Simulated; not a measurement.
# Atomic motion in the optical modes of BN

BN (space group Fmm2, No. 42); a = 2.490 Å, b = 6.555 Å and c = 4.307 Å. Drawn is one of the zone-centre modes. The arrows give direction and relative size of each atom's displacement. Modes computed with LDA by linear response (a plane-wave cutoff of 420 eV and 12 × 12 × 12 k-points), at the computed lattice constants.

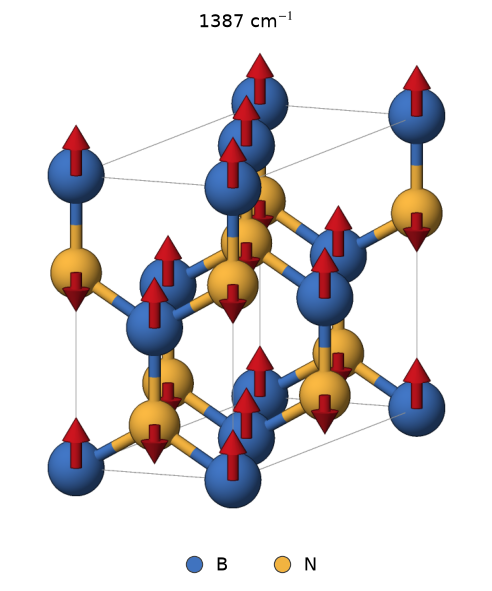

The mode at 1387 cm⁻¹: the B and N atoms move against each other, B 1.3 times as far as N, the inverse of their mass ratio. It absorbs infrared light. For polar vibrations these are the transverse frequencies; the longitudinal partner, which the crystal's own electric field lifts, lies higher.

BN normally takes another structure (P6₃/mmc).

Measured cost: 51 s on 2 threads of Arm Neoverse V2, shared host (DFPT phonons, LDA, BN, 2 atoms, k-mesh 12×12×12, cutoff 420 eV).
